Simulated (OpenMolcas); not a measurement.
Run report: Ti³⁺, multiconfigurational calculation

System: Ti³⁺, among 6 point charges of −0.75 e at 1.94 Å, trigonal prism (D3h), whose field is part of the energies.
Method: state-averaged SS-CASPT2, IPEA shift 0.25, imaginary shift 0.1 hartree, closed shells 3s 3p correlated, active space 1 electron in the shell 3d, basis ANO-RCC-VDZP, DKH2 scalar Hamiltonian, spin-orbit coupling by RASSI with atomic mean-field integrals (OpenMolcas).

### The input
```
&GATEWAY
Coord
1

Ti 0.0 0.0 0.0
Basis=ANO-RCC-VDZP
Group=NoSym
NoMove
AngMom=0.0 0.0 0.0
AMFI
XField
6 Angstrom 0
1.466356 0.000000 1.270197 -0.750000
-0.733178 1.269901 1.270197 -0.750000
-0.733178 -1.269901 1.270197 -0.750000
1.466356 0.000000 -1.270197 -0.750000
-0.733178 1.269901 -1.270197 -0.750000
-0.733178 -1.269901 -1.270197 -0.750000
&SEWARD
&RASSCF
FileOrb=start.orb
Symmetry=1
Spin=2
nActEl=1 0 0
Inactive=9
Ras2=5
CIRoot=5 5 1
SDav=5
CIMx=300
Iter=120 100
PrWF=0.3
OrbListing=Nothing
MaxOrb=0
>>> COPY $Project.JobIph JOB001
&RASSI
NrOfJobIphs=1 5
1 2 3 4 5
IphNames
JOB001
EJob
SpinOrbit
DIPRint=1.0
SOCoupling=1000.0
Subsets=2
Property=9
'ANGMOM' 1 'ANGMOM' 2 'ANGMOM' 3 'MLTPL  1' 1 'MLTPL  1' 2 'MLTPL  1' 3
'AMFI' 1 'AMFI' 2 'AMFI' 3
SOProperty=3
'ANGMOM' 1 'ANGMOM' 2 'ANGMOM' 3
>>> COPY JOB001 $Project.JobIph
&CASPT2
Multistate=5 1 2 3 4 5
NoMult
Frozen=5
IPEA=0.25
Imaginary=0.1
MaxIter=60
WThr=0.0 0.3 0.05
PrWF=0.5
NoMix
```

The file start.orb holds starting orbitals from an earlier step. A driver script formed the levels outside the program, from RASSI's spin-orbit matrix and the CASPT2 energies (for multi-state variants, the effective Hamiltonian), averaged over the components of each term or state. The log and the time are those of the CASPT2 step.

Hardware: 1 thread of Arm Neoverse V1, 24 GiB of memory available, shared host.

Command:
```bash
OMP_NUM_THREADS=1 MOLCAS_MEM=1689 MOLCAS_PROJECT=a pymolcas a.inp > a.log  # once for each step of the input, in one work folder
```

### Log (extracts)
```
--- CASPT2 ---
Orbital specifications:
      -----------------------

      Symmetry species                           1
                                                 a
      Frozen orbitals                            5
      Inactive orbitals                          4
      Active orbitals                            5
      Secondary orbitals                        20
      Deleted orbitals                           0
      Number of basis functions                 34
Type of calculation                        SS-CASPT2
      Fock operator                              state-specific
      IPEA shift                                 0.25
      Real shift                                 0.00
      Imaginary shift                            0.10
      The input orbitals will be transformed to quasi-canonical
Reference energy:        -854.7722033255
      E2 (Non-variational):      -0.2088247949
      Shift correction:          -0.0000865293
      E2 (Variational):          -0.2089113243
      Total energy:            -854.9811146498
      Residual norm:              0.0000008793
      Reference weight:           0.96066
      Contributions to the CASPT2 correlation energy
      Active & Virtual Only:          0.0000000003
      One Inactive Excited:          -0.0402931255
      Two Inactive Excited:          -0.1685316698
Reference energy:        -854.7722033226
      E2 (Non-variational):      -0.2083088846
      Shift correction:          -0.0000857755
      E2 (Variational):          -0.2083946601
      Total energy:            -854.9805979827
      Residual norm:              0.0000008679
      Reference weight:           0.96087
      Contributions to the CASPT2 correlation energy
      Active & Virtual Only:          0.0000000003
      One Inactive Excited:          -0.0397900983
      Two Inactive Excited:          -0.1685187866
::    CASPT2 Root  1     Total energy:   -854.98111465
::    CASPT2 Root  2     Total energy:   -854.98059798
::    CASPT2 Root  3     Total energy:   -854.97291108
::    CASPT2 Root  4     Total energy:   -854.96437500
::    CASPT2 Root  5     Total energy:   -854.96437508
```

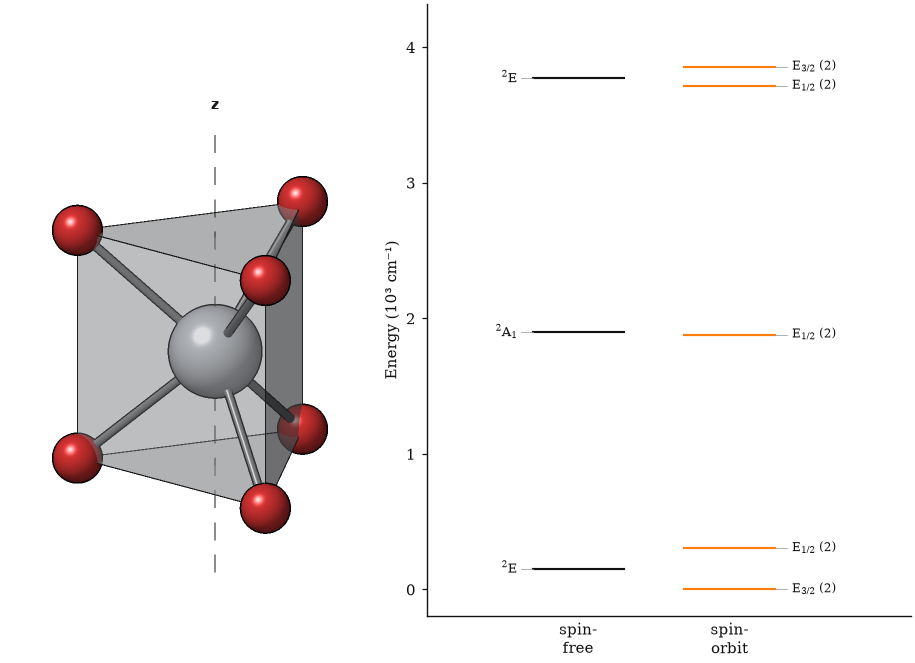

Fig. 1: Ti³⁺ (3d) among 6 point charges of −0.75 e at 1.94 Å, arranged as: trigonal prism (D3h), with its levels. Labels give the representation in O, Td, D4 or D3 as the site allows (double group for half-integer spin) where it could be assigned and, in brackets, the degeneracy; spin-free states, where drawn, share the zero of the spin-orbit levels. The ground level is E₃/₂, a Kramers doublet, 100 % from states of spin multiplicity 2. Its principal g values are 0.00, 0.00 and 2.00, easy-axis. The next level lies at 303 cm⁻¹ (E₁/₂). The lowest spin-free state is ²E, from the free-ion D term; of the same spin there follow at 1,740 cm⁻¹ (²A₁) and 3,620 cm⁻¹ (²E) above it.

### Summary

- outcome: converged
- energy of the lowest spin-free term: −854.98086 hartree
- energy of the lowest spin-orbit level: −854.98156 hartree
- CASPT2 correlation energy: −0.2087 hartree
- largest spread among components of a term: 113.4 cm⁻¹
- lowest reference weight: 0.961
- wall time: 0.57 s

### Remarks

The components of ²E, which symmetry makes degenerate, are split by 113 cm⁻¹ in CASPT2. This is an artefact; the levels of such states rest on averages and are uncertain by about as much. Caveats: point charges lack covalency, field too small at true ligand charges.
